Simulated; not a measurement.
Run report: Al$_{9}$H, geometry relaxation (part 1 of 2)

The run: geometry relaxation of Al$_{9}$H (slab, 10 atoms in the cell). Method and program: DFT PBE, scalar-relativistic, plane waves, PAW, PAW set soft_1, no spin polarisation.

The structure derives from a Materials Project entry. The input holds or restrains some coordinates. Forces given for the steps count only the free coordinates. Figures and captions count atoms from 1; the log counts them from 0 in places.

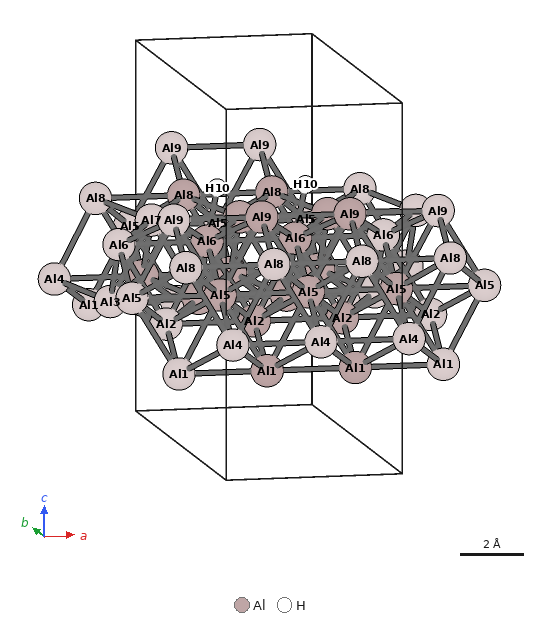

Figure 1. The input geometry (ball-and-stick view of the 2 × 1 repeat of the cell, with the vacuum cut short, seen slightly off an axis; neighbours outside the cell are drawn fainter; atoms are numbered from 1 in the order of the input). An atom can appear more than once, as a periodic image.

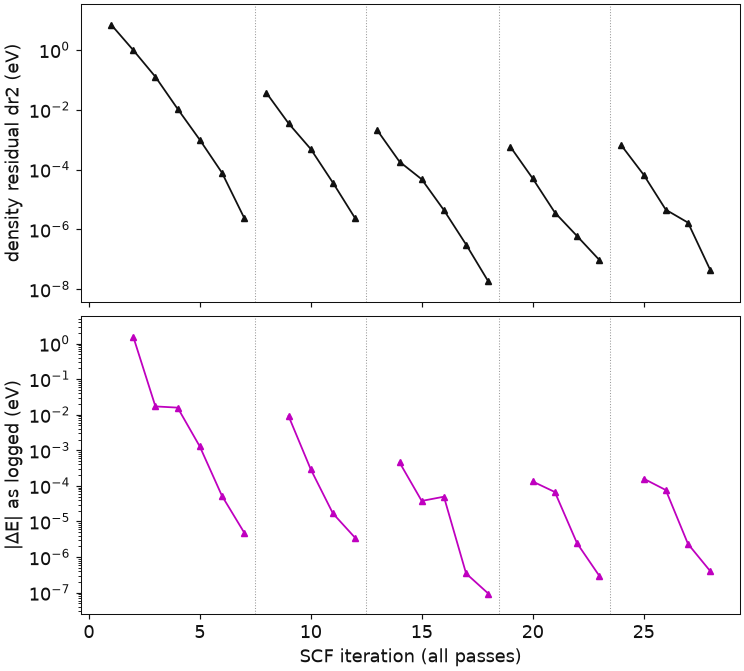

Figure 2. Convergence of the self-consistent field: density residual dr2 and size of the energy change against the SCF iteration. The dotted lines part the SCF passes of the relaxation: geometry steps, rejected trials and re-solves on a re-selected basis. The 5 passes take 5 to 7 iterations each, 28 in all.

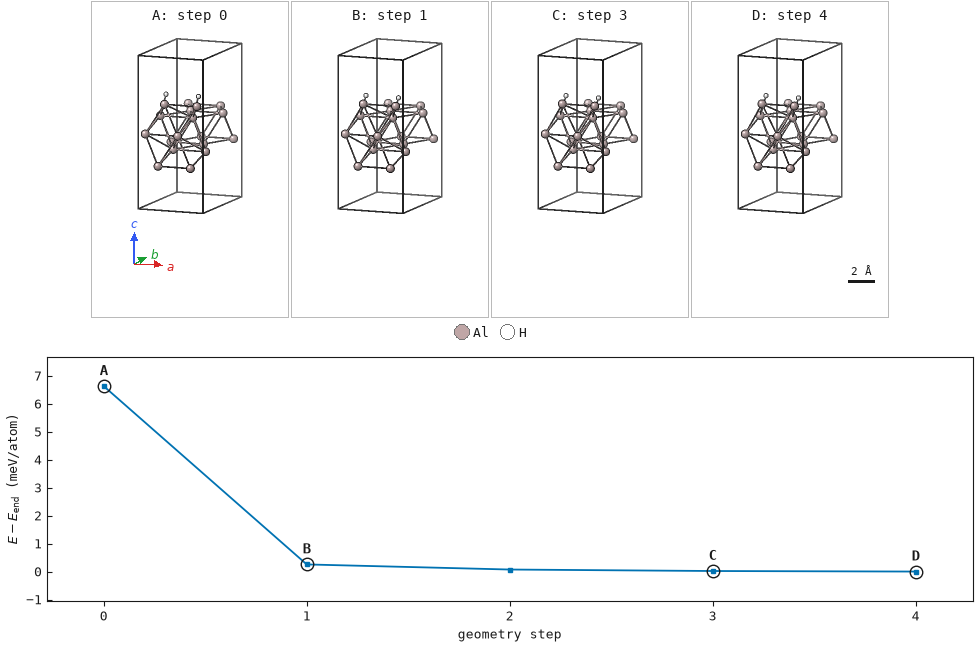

Figure 3. Frames of the restrained relaxation (ball-and-stick view of the 2 × 1 repeat of the cell, with the vacuum cut short, seen slightly off an axis) above the curves, on which the letters mark them (the first geometry is step 0 here and step 1 in the log).

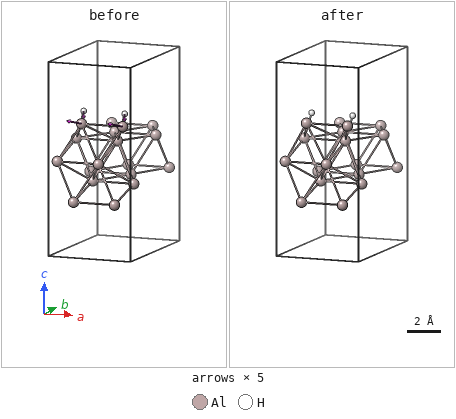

Figure 4. Before (left) and after (right) the restrained relaxation, at one scale (ball-and-stick view of the 2 × 1 repeat of the cell, with the vacuum cut short, seen slightly off an axis). The pink arrows give the displacements, magnified 5 times. The energy falls by 6.6 meV per atom in 4 geometry steps. Largest force component: 0.72 eV/Å at the start, 0.0085 eV/Å at the end. The largest move is that of Al9, 0.20 Å. By element the largest moves are Al 0.20 Å, H 0.11 Å. The cell stays as it was. Among the contacts that change: Al6–Al9 2.877 → 3.065 Å, Al6–H10 1.750 → 1.641 Å, Al5–Al9 2.830 → 2.931 Å, Al8–Al9 2.782 → 2.691 Å. (Atoms are counted from 1 in the order of the input.)

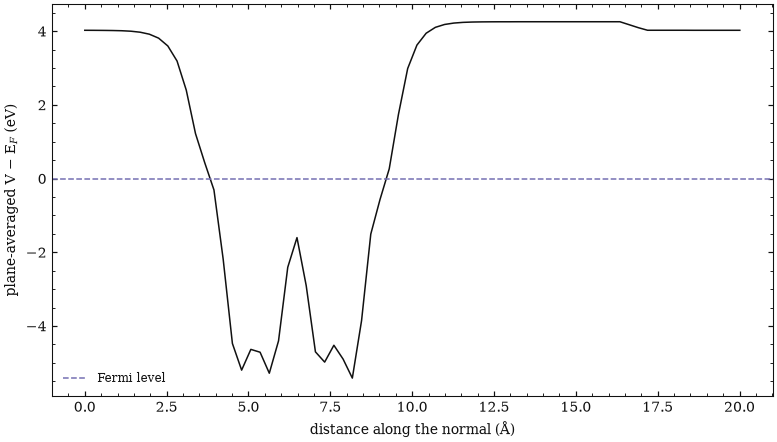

Figure 5. Plane average of the electrostatic potential energy of an electron across the cell, from the Fermi level. The vacuum level lies 4.26 eV above the Fermi level on the upper side and 4.03 eV on the lower.

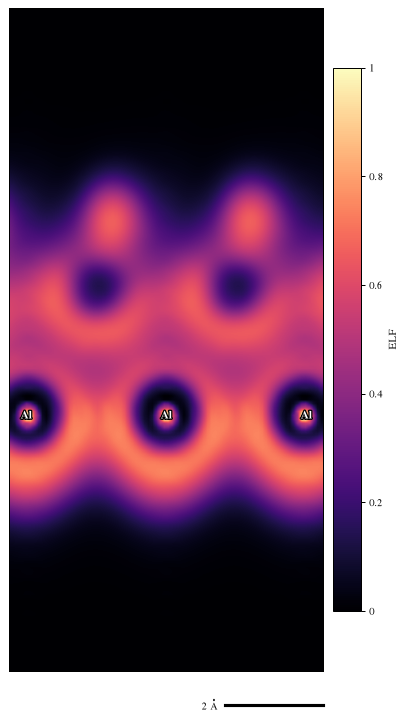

Figure 6. Electron localisation function on the (010) plane of the calculation cell, a cut from vacuum to vacuum. Atoms in the plane: Al. In a PAW calculation such maps are meaningful between the atoms, not at the nuclei.

The input and output of the run follow.

## Input file
```yaml
crystal:
  lattice:
    - [2.8535431556, 0.0, 0.0]
    - [-1.4267715778, 9.7014842374, 0.0]
    - [0.0, 0.0, 20.2903703668]
  atoms:
    - { symbol: Al, position: [0.5324432082, 0.0648864163, 0.1971378505] }
    - { symbol: Al, position: [0.6709612116, 0.3419224231, 0.2462112386] }
    - { symbol: Al, position: [0.2986648122, 0.5973296245, 0.2560259162] }
    - { symbol: Al, position: [0.9263684129, 0.8527368258, 0.2658405938] }
    - { symbol: Al, position: [0.0639544136, 0.1277109161, 0.3154271776] }
    - { symbol: Al, position: [0.1995835132, 0.4042231284, 0.370779991] }
    - { symbol: Al, position: [0.8288001024, 0.6596656503, 0.3785021756] }
    - { symbol: Al, position: [0.4526153809, 0.911081925, 0.3874246327] }
    - { symbol: Al, position: [0.5924854401, 0.1814071989, 0.4332286798] }
    - { symbol: H, position: [1.3424854401, 0.4314071989, 0.4540625848] }
basis:
  ecutwfc: 420
kpoints:
  mp_grid: { grid: [9, 3, 1] }
hamiltonian:
  xc: pbe
  pseudopotentials: { kind: paw, paw: { folder: soft_1 } }
scf:
  occupations: { method: gaussian, width: 0.1 }
output:
  forces: true
  eigenvalues: true
  write_density: true
  write_potential: true
  elf: true
  volumetric_format: npy
relax:
  adjacent_minimum: "off"
  f_tol: 0.025
  max_steps: 30
  constraints: [{ sites: [0, 1, 2, 3, 4, 5, 6, 7] }, { sites: [9], fix: xy }]
efield:
  axis: 3
  dipole_correction: true
  ramp_width: 0.04
```

Launch command:
```bash
dft run input.yaml --threads 1 --pin off --max-ram 3072MiB --backend cpu --events-out ev --progress --plain --runs-dir out
```

## The program's output
```
Engine: dft, x86_64-unknown-linux-gnu
Pseudopotentials: kind: paw
Pseudopotential: Al, paw, valence charge 3, recommended cutoff 420 eV (normal), [file]
Pseudopotential: H, paw, valence charge 1, recommended cutoff 420 eV (normal), [file]
Functional definition: PBE
  parameter kappa = 0.804
  parameter beta = 0.06672455060314922
  exchange = pbe_x(kappa = kappa, mu = beta*pi^2/3)
  correlation = pbe_c(beta = beta)
Crystal: 10 atoms, lattice volume = 561.711 Å³
Basis set: ecut = 420 eV, 10991 PW (Γ), exchange–correlation on 40×144×288 points (8 copies of the dense FFT grid, shifted against one another)
Bands: 24, of which v1, the nominal top of the filled ones, is band 14 counted from 1 (13 counted from 0)
Symmetry: 1 space group operations
Space group: P1 (ITA 1), of the structure as read, at distance tolerance 8.3e-5 Å
k-points: 14 of 27 (time reversal used)
Non-local potential: Al, projectors of the file, l = 0: 2, l = 1: 2, l = 2: 1
Non-local potential: H, projectors of the file, l = 0: 2, l = 1: 1
PAW form: soft (Blöchl's): semilocal exchange-correlation on the pseudo side does not see the compensation charge
PAW one-centre angular grid: Al, 110 points (default); XC on 64 Gauss nodes
PAW one-centre angular grid: H, 110 points (default); XC on 64 Gauss nodes
Initial density: superposition of atomic densities (neutral atoms: chi_scale 0, normalization atom)
Initial wavefunctions: pseudopotential atomic-orbital guess
Functional: x = pbe(κ = 0.804, μ = 0.2195149727645171), c = pbe(β = 0.06672455060314922)
SCF iter   1: F=—  HF=-4851.128383 eV  |F-HF|=—  |Δ(HF+E_count)|=         —  Δρ=1.79e-2  dr2=7.07e0  ethr=3.10e-3  p=0.000 e·Å  D=6.73e-7 V/Å  ΔV_dip=-0.00 eV  dr2_dipole=2.17e-1  V_vac-E_F(+/−)=6.21/6.21 eV  ⟨swp⟩=9.1  Hψ=2364  notcnv=0
efield: sawtooth ramp at fractional position 0.8056 (placed from the atoms, in the widest stretch of the axis that holds none; the zero of the levels goes with the place), width 0.0400; the density the first Hamiltonian is built on has a dipole p = 0.000 e·Å; the dipole correction subtracts the counter field D = 6.73e-7 V/Å, which shifts the + side's vacuum level by -0.00 eV against the − side's; the planar-averaged density in the ramp window peaks in size at 6.7e-7 e/Å³
preconditioner: auto → LDOS  [metal: Δε(μ)=0.067 eV  Ē_g=6.297 eV  σ=0.100 eV  W_gap=0.35  n_scr=42 (ndim 8)  ℏωp=8.3 eV  f_vac=0.542  D(μ)=5.75/eV (n_scr^D=28)  β→1.0]
SCF iter   2: F=—  HF=-4849.572257 eV  |F-HF|=—  |Δ(HF+E_count)|=    1.56e0  Δρ=8.11e-3  dr2=9.86e-1  ethr=3.10e-3  p=-0.054 e·Å  D=-1.73e-2 V/Å  ΔV_dip=0.35 eV  dr2_dipole=4.47e-3  V_vac-E_F(+/−)=4.33/3.98 eV  ⟨swp⟩=3.6  Hψ=899  notcnv=0  defer=49
SCF iter   3: F=—  HF=-4849.555156 eV  |F-HF|=—  |Δ(HF+E_count)|=   1.71e-2  Δρ=2.39e-3  dr2=1.26e-1  ethr=3.10e-3  p=-0.032 e·Å  D=-1.04e-2 V/Å  ΔV_dip=0.21 eV  dr2_dipole=5.57e-3  V_vac-E_F(+/−)=4.57/4.36 eV  ⟨swp⟩=2.1  Hψ=485  notcnv=0  defer=49
SCF iter   4: F=—  HF=-4849.539348 eV  |F-HF|=—  |Δ(HF+E_count)|=   1.58e-2  Δρ=7.76e-4  dr2=1.07e-2  ethr=4.49e-4  p=-0.041 e·Å  D=-1.32e-2 V/Å  ΔV_dip=0.27 eV  dr2_dipole=8.59e-5  V_vac-E_F(+/−)=4.38/4.12 eV  ⟨swp⟩=2.1  Hψ=535  notcnv=0  defer=49
SCF iter   5: F=—  HF=-4849.538066 eV  |F-HF|=—  |Δ(HF+E_count)|=   1.28e-3  Δρ=2.20e-4  dr2=9.86e-4  ethr=3.82e-5  p=-0.041 e·Å  D=-1.32e-2 V/Å  ΔV_dip=0.27 eV  dr2_dipole=9.92e-7  V_vac-E_F(+/−)=4.32/4.05 eV  ⟨swp⟩=2.4  Hψ=475  notcnv=0  defer=49
SCF iter   6: F=—  HF=-4849.538014 eV  |F-HF|=—  |Δ(HF+E_count)|=   5.23e-5  Δρ=6.31e-5  dr2=7.81e-5  ethr=3.52e-6  p=-0.042 e·Å  D=-1.35e-2 V/Å  ΔV_dip=0.27 eV  dr2_dipole=8.11e-7  V_vac-E_F(+/−)=4.32/4.05 eV  ⟨swp⟩=2.4  Hψ=454  notcnv=0  defer=49
SCF iter   7: F=-4849.538020 eV  HF=-4849.538019 eV  |F-HF|=8.78e-7  |Δ(HF+E_count)|=   4.87e-6  Δρ=1.44e-5  dr2=2.42e-6  ethr=5.58e-8  p=-0.042 e·Å  D=-1.35e-2 V/Å  ΔV_dip=0.27 eV  dr2_dipole=3.60e-9  V_vac-E_F(+/−)=4.32/4.05 eV  ⟨swp⟩=27.7  Hψ=4173  notcnv=0
SCF 1 converged in 7 iterations: F = -4849.538020 eV  dr2 = 2.42e-6
  Residual-converged pass: ⟨swp⟩=1.1  Hψ=393  notcnv=0  max |occ|·‖R‖ = 7.1e-9 eV (tolerance 1.0e-8 eV)  dr2=2.42e-6  dr2_onsite=3.01e-8  max |Δocc| = 3.7e-10
  greatest PAW one-centre occupation: 0.496 electrons in one spin orbital (limit 2), on the Al atom at site 8 (counted from 0), in its partial waves of l = 0
relax step   1: F+E_penalty+E_count = -4849.53801954 eV  Δ(F+E_penalty+E_count) = +0.000e0 eV  max|allowed force component| = 7.206e-1 eV/Å  Δτ_max = 0.0000 Å  (7 SCF iters, dr2 threshold 1.56e-5 eV, accepted)
Initial density: handed on by an earlier stage of this run
Initial wavefunctions: those handed on with the density
iter 1 solved again at ethr=1.32e-4 eV; its pass at ethr=3.10e-3 eV (dr2=3.69e-2 eV) is discarded
SCF iter   1: F=—  HF=-4849.610638 eV  |F-HF|=—  |Δ(HF+E_count)|=         —  Δρ=2.33e-3  dr2=3.67e-2  ethr=1.32e-4  p=-0.042 e·Å  D=-1.35e-2 V/Å  ΔV_dip=0.27 eV  dr2_dipole=4.79e-5  V_vac-E_F(+/−)=4.32/4.04 eV  ⟨swp⟩=1.4  Hψ=1376  notcnv=0  defer=49
efield: sawtooth ramp at fractional position 0.8056 (handed on by an earlier solve), width 0.0400; the density the first Hamiltonian is built on has a dipole p = -0.042 e·Å; the dipole correction subtracts the counter field D = -1.35e-2 V/Å, which shifts the + side's vacuum level by +0.27 eV against the − side's; the planar-averaged density in the ramp window peaks in size at 5.6e-7 e/Å³
preconditioner: auto → LDOS  [metal: Δε(μ)=0.039 eV  Ē_g=6.049 eV  σ=0.100 eV  W_gap=0.22  n_scr=42 (ndim 8)  ℏωp=8.3 eV  f_vac=0.570  D(μ)=6.36/eV (n_scr^D=32)  β→1.0]
SCF iter   2: F=—  HF=-4849.601491 eV  |F-HF|=—  |Δ(HF+E_count)|=   9.15e-3  Δρ=5.73e-4  dr2=3.50e-3  ethr=1.31e-4  p=-0.037 e·Å  D=-1.20e-2 V/Å  ΔV_dip=0.24 eV  dr2_dipole=7.13e-5  V_vac-E_F(+/−)=4.27/4.03 eV  ⟨swp⟩=2.2  Hψ=478  notcnv=0  defer=49
SCF iter   3: F=—  HF=-4849.601783 eV  |F-HF|=—  |Δ(HF+E_count)|=   2.92e-4  Δρ=1.60e-4  dr2=4.85e-4  ethr=1.25e-5  p=-0.037 e·Å  D=-1.18e-2 V/Å  ΔV_dip=0.24 eV  dr2_dipole=3.77e-6  V_vac-E_F(+/−)=4.27/4.03 eV  ⟨swp⟩=2.0  Hψ=461  notcnv=0  defer=49
SCF iter   4: F=—  HF=-4849.601766 eV  |F-HF|=—  |Δ(HF+E_count)|=   1.68e-5  Δρ=4.74e-5  dr2=3.62e-5  ethr=1.73e-6  p=-0.036 e·Å  D=-1.17e-2 V/Å  ΔV_dip=0.24 eV  dr2_dipole=9.35e-7  V_vac-E_F(+/−)=4.26/4.03 eV  ⟨swp⟩=2.5  Hψ=495  notcnv=0  defer=49
SCF iter   5: F=-4849.601770 eV  HF=-4849.601770 eV  |F-HF|=2.56e-7  |Δ(HF+E_count)|=   3.48e-6  Δρ=1.27e-5  dr2=2.35e-6  ethr=1.16e-7  p=-0.036 e·Å  D=-1.16e-2 V/Å  ΔV_dip=0.24 eV  dr2_dipole=4.01e-8  V_vac-E_F(+/−)=4.26/4.03 eV  ⟨swp⟩=23.6  Hψ=3628  notcnv=0
SCF 2 converged in 5 iterations: F = -4849.601770 eV  dr2 = 2.35e-6
relax step   2: F+E_penalty+E_count = -4849.60176957 eV  Δ(F+E_penalty+E_count) = -6.375e-2 eV  max|allowed force component| = 7.177e-2 eV/Å  Δτ_max = 0.1197 Å  (5 SCF iters, dr2 threshold 3.24e-5 eV, accepted)
```

Time and hardware: a run of the PBE relaxation behind this (10 atoms in its input) needed 99 s (wall time) on one thread of Intel Xeon Platinum 8259CL (Skylake/Cascade Lake), with a peak memory of 0.67 GiB. The host was shared with other jobs. The program was a development build.
